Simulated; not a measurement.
# Structure of SnO₂

SnO₂, cubic, space group Fd3̄m (No. 227), a = 8.938 Å. This is the relaxed structure, by PBEsol.

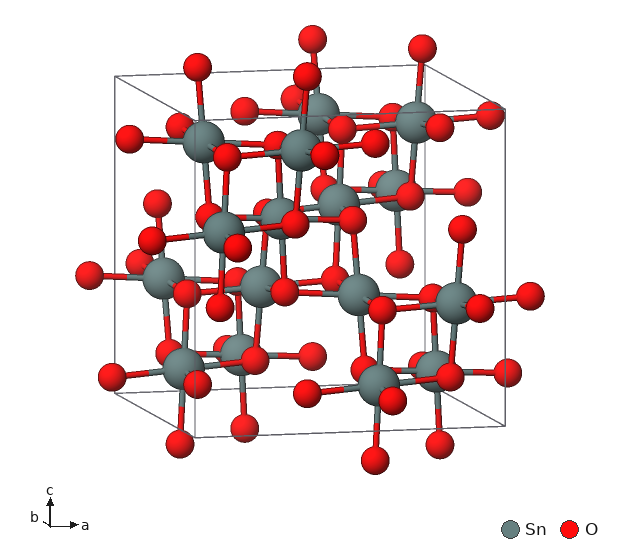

The frame is the conventional cell. Atoms beyond the cell are drawn where they complete the neighbours of those inside.

Each Sn has six O neighbours, 2.10 Å away, at the corners of a distorted octahedron. The SnO₆ octahedra share edges with one another. Each O is bound to three Sn. Taken together, the bonds run through the whole crystal in three dimensions.

With 16 formula units in a cell of 714.1 Å³ the density is 5.61 g/cm³. This is not the usual form of SnO₂, which has the space group P4₂/mnm.

Cost of the run (cell relaxation, PBEsol, SnO2, 12 atoms, k-mesh 6×6×6, cutoff 600 eV): 27 s of wall time on 4 threads of Arm Neoverse V2, shared host.
